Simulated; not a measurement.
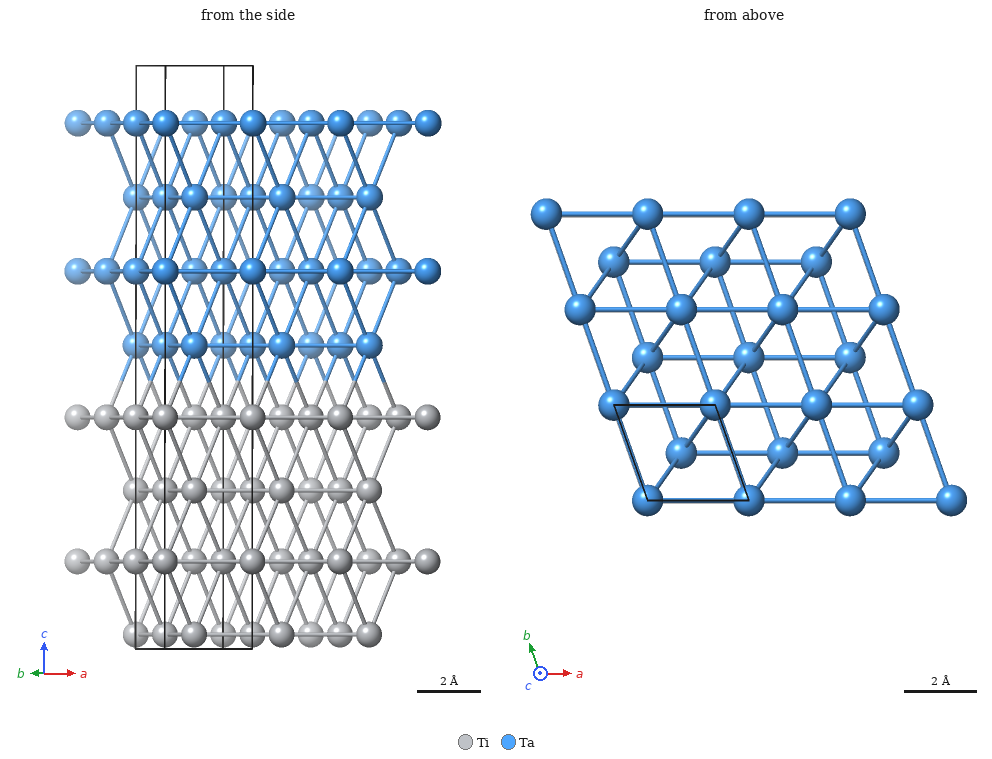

A ball-and-stick picture of a periodic stack of two materials, seen from the side and from above; the box is the simulation cell in a reduced setting, and 3×3 cells are drawn in the plane (a layer on the cell's face shows at both ends).

Name the layers and the planes on which they meet.

Ti (1 1 0) (Im-3m, 4 atoms) and Ta (1 1 0) (Im-3m, 4 atoms).

Give the in-plane cell and the period of the stack.

The in-plane vectors are 2.82 and 2.82 Å long, those of Ti, to which Ta is strained; the stack repeats after 18.8 Å.

The atoms and the stacking vector were relaxed with the program, DFT r2SCAN, scalar-relativistic, plane waves, PAW, the in-plane cell held. The two parents, named as they started, are listed structures, not always the stable forms, and thin layers can change their stacking on relaxation.

The r2SCAN cell relaxation behind this (8 atoms in its input) took 1.7 min (wall time) on 2 threads of Intel Xeon 6975P-C (Granite Rapids), with a peak memory of 1.4 GiB. The host was shared, and the program was a development build.
